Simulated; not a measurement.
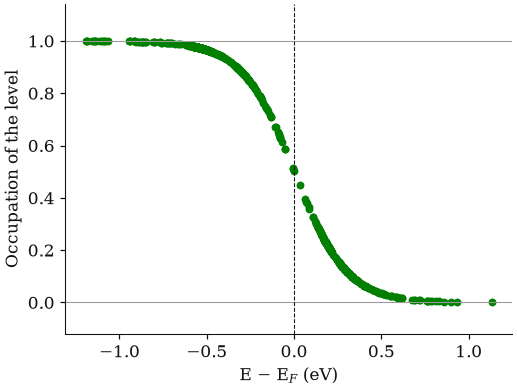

Occupations of the one-electron levels of the k mesh against their energy, from a run on ErH3, space group P6_3/mmc (No. 194), 8 atoms in the cell, with the program.

### Name the smearing function and its width.

Fermi-Dirac smearing with a width of 0.15 eV. The occupations stay between 0 and 1 and have long exponential tails; the slope at the Fermi level is 1/(4 × width).

Time and hardware: the run behind this (8 atoms in its input) took 9.1 min on one thread of Arm Neoverse V1. The host was shared, and the program was a development build.
